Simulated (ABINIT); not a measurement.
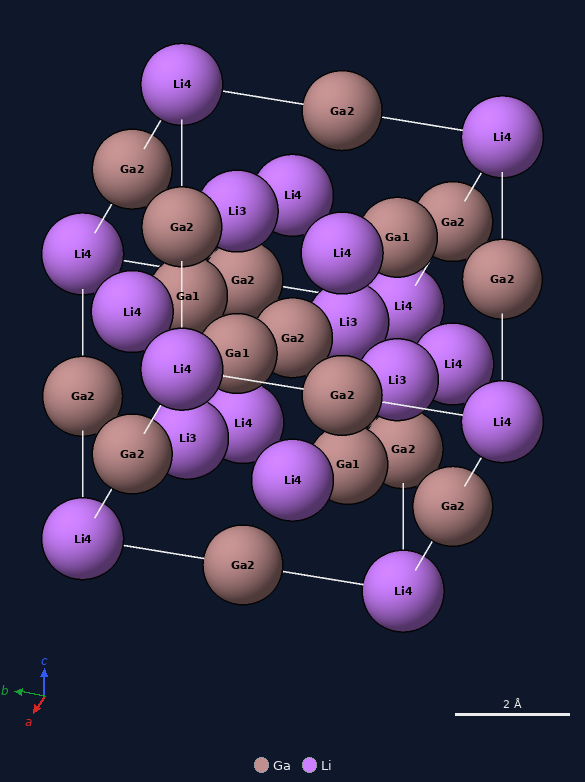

The structure as given in the input (spheres-only view of the cell 4 times as large as that of the calculation, set on its symmetry axes, seen at an oblique angle; atoms are numbered from 1 in the order of the input). An atom can appear more than once, as a periodic image.

# Run report: LiGa, optical-spectrum calculation (part 1 of 2)

LiGa (4 atoms in the cell), computed with Kohn-Sham DFT of a periodic cell, LDA, spin-orbit coupling, HGH LDA, no spin polarisation (ABINIT 10.8.3).

The structure derives from an entry of the Crystallography Open Database.

## Input file
```
# Datasets
ndtset 3

# Pseudopotentials
pp_dirpath "./"
pseudos "Ga.hgh, Li.hgh"

# Structure
acell 3*1.0 Angstrom
rprim
     0.0000000000     2.9550230500     2.9550230500
     2.9550230500     0.0000000000     2.9550230500
     2.9550230500     2.9550230500     0.0000000000
ntypat 2
znucl 31 3
natom 4
typat 1 1 2 2
chkprim 0
chksymtnons 0
tolsym 1.0e-6
xred
            3/4            3/4            3/4
            1/2            1/2            1/2
            1/4            1/4            1/4
            0.0            0.0            0.0

# Plane-wave basis
ecut 9.1
ecutsm 0.5

# k points
ngkpt 8 8 8
nshiftk 4
shiftk
     0.5000000000     0.5000000000     0.5000000000
     0.5000000000     0.0000000000     0.0000000000
     0.0000000000     0.5000000000     0.0000000000
     0.0000000000     0.0000000000     0.5000000000
istwfk *1

# Exchange and correlation
ixc 7

# Bands and occupations
occopt 4
tsmear 0.136 eV

# Spin
nspinor 2
nspden 1
so_psp 2*1

# SCF cycle
nstep 80
diemix 0.2
nline 6

# Output
iomode 3
prteig 0
prtebands 0

# Dataset 1: ground state
nband1 16
tolvrs1 1.0e-12
prtden1 1
prtwf1 0
kptopt1 1

# Dataset 2: empty bands at fixed density
iscf2 -3
getden2 1
nband2 28
nbdbuf2 4
tolwfr2 1.0e-12
nstep2 120
prtden2 0
kptopt2 1

# Dataset 3: wave functions and velocity matrix elements in the full zone
optdriver3 8
wfk_task3 "wfk_optics_fullbz"
getwfk3 2
nband3 24
kptopt3 1
prtevk3 1
inclvkb3 2
```

## File optic.abi
```
&FILES
 ddkfile_1 = 'runo_DS3_1_EVK.nc',
 ddkfile_2 = 'runo_DS3_2_EVK.nc',
 ddkfile_3 = 'runo_DS3_3_EVK.nc',
 wfkfile = 'runo_DS3_WFK.nc'
/
&PARAMETERS
 broadening = 0.005512,
 domega = 0.002,
 maxomega = 0.8,
 scissor = 0.000000,
 tolerance = 0.002
/
&COMPUTATIONS
 num_lin_comp = 1,
 lin_comp = 11,
 num_nonlin_comp = 0
/
```

Command:
```bash
abinit run.abi > log 2>&1
optic optic.abi > optic.log 2>&1
```

## What the program printed
```
.Version 10.8.3 of ABINIT
 DATASET    1 : space group Fd -3 m (#227); Bravais cF (face-center cubic)
================================================================================
 Values of the parameters that define the memory need for DATASET  1.
     intxc =       0    ionmov =       0      iscf =       7    lmnmax =       9
     lnmax =       9     mgfft =      24  mpssoang =       5    mqgrid =    3001
     natom =       4  nloc_mem =       1    nspden =       1   nspinor =       2
    nsppol =       1      nsym =      48    n1xccc =       0    ntypat =       2
    occopt =       4   xclevel =       1
       mpw =         469          nfft =       13824          nkpt =          60
================================================================================
================================================================================

 DATASET    2 : space group Fd -3 m (#227); Bravais cF (face-center cubic)
================================================================================
 Values of the parameters that define the memory need for DATASET  2.
     intxc =       0    ionmov =       0      iscf =      -3    lmnmax =       9
     lnmax =       9     mgfft =      24  mpssoang =       5    mqgrid =    3001
     natom =       4  nloc_mem =       1    nspden =       1   nspinor =       2
    nsppol =       1      nsym =      48    n1xccc =       0    ntypat =       2
    occopt =       4   xclevel =       1
       mpw =         469          nfft =       13824          nkpt =          60
================================================================================
================================================================================

 DATASET    3 : space group Fd -3 m (#227); Bravais cF (face-center cubic)
================================================================================
 Values of the parameters that define the memory need for DATASET  3.
     intxc =       0    ionmov =       0      iscf =       7    lmnmax =       9
     lnmax =       9     mgfft =      24  mpssoang =       5    mqgrid =    3001
     natom =       4  nloc_mem =       1    nspden =       1   nspinor =       2
    nsppol =       1      nsym =      48    n1xccc =       0    ntypat =       2
    occopt =       4   xclevel =       1
       mpw =         469          nfft =       13824          nkpt =          60
================================================================================
================================================================================

--------------------------------------------------------------------------------
------------- Echo of variables that govern the present computation ------------
--------------------------------------------------------------------------------
 -outvars: echo values of preprocessed input variables --------
            acell      1.8897261259E+00  1.8897261259E+00  1.8897261259E+00 Bohr
              amu      6.97230000E+01  6.94100000E+00
          chkprim           0
      chksymtnons           0
           diemix      2.00000000E-01
             ecut      9.10000000E+00 Hartree
           ecutsm      5.00000000E-01 Hartree
           getden1          0
           getden2          1
           getden3          0
           getwfk1          0
           getwfk2          0
           getwfk3          2
             iscf1          7
             iscf2         -3
             iscf3          7
              ixc           7
           jdtset        1    2    3
                       outvar_i_n : Printing only first  50 k-points.
         kptrlatt        8   -8    8     -8    8    8     -8   -8    8
          kptrlen      8.93469482E+01
            natom           4
            nband1         16
            nband2         28
            nband3         24
           nbdbuf1          0
           nbdbuf2          4
           nbdbuf3          0
           ndtset           3
            ngfft          24      24      24
             nkpt          60
            nline           6
          nspinor           2
            nstep1         80
            nstep2        120
            nstep3         80
             nsym          48
           ntypat           2
                       prtocc : prtvol=0, do not print more k-points.
                       prtocc : prtvol=0, do not print more k-points.
                       prtocc : prtvol=0, do not print more k-points.
           occopt           4
        optdriver1          0
        optdriver2          0
        optdriver3          8
           prtden1          1
           prtden2          0
           prtden3          1
        prtebands           0
           prteig           0
           prtevk1          0
           prtevk2          0
           prtevk3          1
            prtwf1          0
            prtwf2          1
            prtwf3          1
            rprim      0.0000000000E+00  2.9550230500E+00  2.9550230500E+00
                       2.9550230500E+00  0.0000000000E+00  2.9550230500E+00
                       2.9550230500E+00  2.9550230500E+00  0.0000000000E+00
           shiftk      5.00000000E-01  5.00000000E-01  5.00000000E-01
          spgroup         227
           tolsym      1.00000000E-06
           tolvrs1     1.00000000E-12
           tolvrs2     0.00000000E+00
           tolvrs3     0.00000000E+00
           tolwfr1     0.00000000E+00
           tolwfr2     1.00000000E-12
           tolwfr3     0.00000000E+00
           tsmear      4.99790782E-03 Hartree
            typat      1  1  2  2
         wfk_task1          0
         wfk_task2          0
         wfk_task3          7
                       outvars : Printing only first  50 k-points.
           xangst      4.4325345750E+00  4.4325345750E+00  4.4325345750E+00
                       2.9550230500E+00  2.9550230500E+00  2.9550230500E+00
                       1.4775115250E+00  1.4775115250E+00  1.4775115250E+00
                       0.0000000000E+00  0.0000000000E+00  0.0000000000E+00
            xcart      8.3762763904E+00  8.3762763904E+00  8.3762763904E+00
                       5.5841842602E+00  5.5841842602E+00  5.5841842602E+00
                       2.7920921301E+00  2.7920921301E+00  2.7920921301E+00
                       0.0000000000E+00  0.0000000000E+00  0.0000000000E+00
             xred      7.5000000000E-01  7.5000000000E-01  7.5000000000E-01
                       5.0000000000E-01  5.0000000000E-01  5.0000000000E-01
                       2.5000000000E-01  2.5000000000E-01  2.5000000000E-01
                       0.0000000000E+00  0.0000000000E+00  0.0000000000E+00
            znucl       31.00000    3.00000

================================================================================

 chkinp: Checking input parameters for consistency, jdtset=   1.

 chkinp: Checking input parameters for consistency, jdtset=   2.

 chkinp: Checking input parameters for consistency, jdtset=   3.

================================================================================
== DATASET  1 ==================================================================

--- !DatasetInfo
iteration_state: {dtset: 1, }
dimensions: {natom: 4, nkpt: 60, mband: 16, nsppol: 1, nspinor: 2, nspden: 1, mpw: 469, }
cutoff_energies: {ecut:   9.1, pawecutdg:  -1.0, }
electrons: {nelect:   8.00000000E+00, charge:   0.00000000E+00, occopt:   4.00000000E+00, tsmear:   4.99790782E-03, }
meta: {optdriver: 0, ionmov: 0, optcell: 0, iscf: 7, paral_kgb: 0, }
...

 Exchange-correlation functional for the present dataset will be:
  LDA: Perdew-Wang 92 LSD fit to Ceperley-Alder data - ixc=7
  J.P.Perdew and Y.Wang, PRB 45, 13244 (1992)

 Real(R)+Recip(G) space primitive vectors, cartesian coordinates (Bohr,Bohr^-1):
 R(1)=  0.0000000  5.5841843  5.5841843  G(1)= -0.0895386  0.0895386  0.0895386
 R(2)=  5.5841843  0.0000000  5.5841843  G(2)=  0.0895386 -0.0895386  0.0895386
 R(3)=  5.5841843  5.5841843  0.0000000  G(3)=  0.0895386  0.0895386 -0.0895386
 Unit cell volume ucvol=  3.4826451E+02 bohr^3
 Angles (23,13,12)=  6.00000000E+01  6.00000000E+01  6.00000000E+01 degrees

 getcut: wavevector=  0.0000  0.0000  0.0000  ngfft=  24  24  24
         ecut(hartree)=      9.100   => boxcut(ratio)=   2.23795

 getcut : COMMENT -
  Note that boxcut > 2.2 ; recall that boxcut=Gcut(box)/Gcut(sphere) = 2
  is sufficient for exact treatment of convolution.
  Such a large boxcut is a waste : you could raise ecut
  e.g. ecut=   11.394172 Hartrees makes boxcut=2

--- Pseudopotential description ------------------------------------------------
- pspini: atom type   1  psp file is ./Ga.hgh
  31.00000   3.00000     10605                znucl, zion, pspdat
    3    1    2    0      2001   0.00000      pspcod,pspxc,lmax,lloc,mmax,r2well

 pspatm : COMMENT -
  the projectors are not normalized,
  so that the KB energies are not consistent with
  definition in PRB44, 8503 (1991).
  However, this does not influence the results obtained hereafter.

- pspini: atom type   2  psp file is ./Li.hgh
   3.00000   1.00000     10605                znucl, zion, pspdat
    3    1    1    0      2001   0.00000      pspcod,pspxc,lmax,lloc,mmax,r2well

 pspatm : COMMENT -
  the projectors are not normalized,
  so that the KB energies are not consistent with
  definition in PRB44, 8503 (1991).
  However, this does not influence the results obtained hereafter.

   2.96027235E+01                                ecore*ucvol(ha*bohr**3)
--------------------------------------------------------------------------------

================================================================================

--- !BeginCycle
iteration_state: {dtset: 1, }
solver: {iscf: 7, nstep: 80, nline: 6, wfoptalg: 0, }
tolerances: {tolvrs: 1.00E-12, }
...

     iter   Etot(hartree)      deltaE(h)  residm     vres2
 ETOT  1  -5.0995007397470    -5.100E+00 1.691E-02 2.276E+00
 ETOT  2  -5.1018190956201    -2.318E-03 1.755E-04 1.529E+00
 ETOT  3  -5.1021815861004    -3.625E-04 3.108E-05 4.922E-03
 ETOT  4  -5.1021825501633    -9.641E-07 1.049E-05 2.048E-03
 ETOT  5  -5.1021834365628    -8.864E-07 7.284E-06 1.399E-05
 ETOT  6  -5.1021834380522    -1.489E-09 3.760E-06 4.183E-06
 ETOT  7  -5.1021834390773    -1.025E-09 2.622E-06 4.137E-07
 ETOT  8  -5.1021834392861    -2.088E-10 1.164E-06 1.987E-09
 ETOT  9  -5.1021834392862    -8.793E-14 9.314E-07 1.091E-09
 ETOT 10  -5.1021834392865    -3.002E-13 1.745E-07 5.288E-12
 ETOT 11  -5.1021834392865    -3.553E-14 3.278E-07 1.648E-12
 ETOT 12  -5.1021834392866    -2.842E-14 1.160E-07 1.842E-14

 At SCF step   12       vres2   =  1.84E-14 < tolvrs=  1.00E-12 =>converged.

 Cartesian components of stress tensor (hartree/bohr^3)
  sigma(1 1)= -1.40910569E-05  sigma(3 2)=  0.00000000E+00
  sigma(2 2)= -1.40910569E-05  sigma(3 1)=  0.00000000E+00
  sigma(3 3)= -1.40910569E-05  sigma(2 1)=  0.00000000E+00
```

Cost: the ABINIT run behind this (4 atoms in its input) took 2.3 min of wall time on one thread of Arm Neoverse V1. The host was shared, so the time is rough.
